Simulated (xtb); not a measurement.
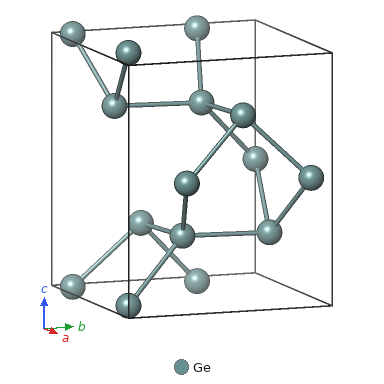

System: Ge, space group P4_32_12 (No. 96). The picture shows the conventional cell.

Structure:
```cif
data_structure
_symmetry_space_group_name_H-M 'P 1'
_symmetry_Int_Tables_number 1
_cell_length_a 5.9300
_cell_length_b 5.9300
_cell_length_c 6.9800
_cell_angle_alpha 90.000
_cell_angle_beta 90.000
_cell_angle_gamma 90.000
_cell_volume 245.45
loop_
_atom_site_label
_atom_site_type_symbol
_atom_site_fract_x
_atom_site_fract_y
_atom_site_fract_z
_atom_site_occupancy
Ge1 Ge 0.37500 0.16670 0.75000 1
Ge2 Ge 0.33330 0.87500 0.50000 1
Ge3 Ge 0.62500 0.83330 0.25000 1
Ge4 Ge 0.66670 0.12500 0.00000 1
Ge5 Ge 0.87500 0.33330 0.50000 1
Ge6 Ge 0.83330 0.62500 0.75000 1
Ge7 Ge 0.12500 0.66670 0.00000 1
Ge8 Ge 0.16670 0.37500 0.25000 1
Ge9 Ge 0.57500 0.42500 0.25000 1
Ge10 Ge 0.92500 0.92500 0.50000 1
Ge11 Ge 0.42500 0.57500 0.75000 1
Ge12 Ge 0.07500 0.07500 0.00000 1
```

Method: interatomic potential or force field; energies at scaled volumes of the given cell, shape and fractions fixed, counted from the fit's minimum, third-order Birch-Murnaghan fit (xtb 6.7.1).

```json
{"setting": "method", "value": "GFN-FF"}
{"setting": "potentials", "value": "GFN FF"}
```

What does the calculation give for the energy against volume? The volume takes the values 19.23, 19.64, 20.05, 20.45, 20.86, 21.27, 21.68 Å³/atom.

A third-order Birch–Murnaghan fit gives V0 = 19.63 Å³/atom, B0 = 66.9 GPa and B′ = 3.5. The energy is 1.79 meV/atom at volume 19.23 Å³/atom and 38.50 meV/atom at 21.68 Å³/atom; the lowest computed point is at volume 19.64 Å³/atom (0.00 meV/atom).

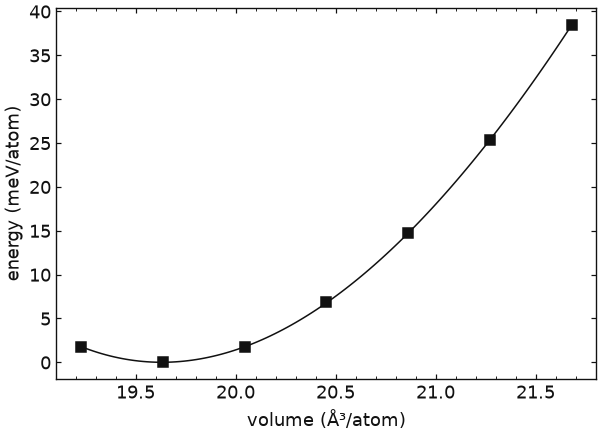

Limits of the calculation: periodic GFN-FF energy per atom depends on the supercell; shape and atomic fractions are frozen while scaling, which makes layered, chain and framework solids too stiff.

The xtb run behind this needed 0.92 s of wall time on one thread of Intel Xeon at 2.5 GHz (Skylake/Cascade Lake). Launch command: `xtb POSCAR --gfnff --grad`. The host was shared, so the time is rough.
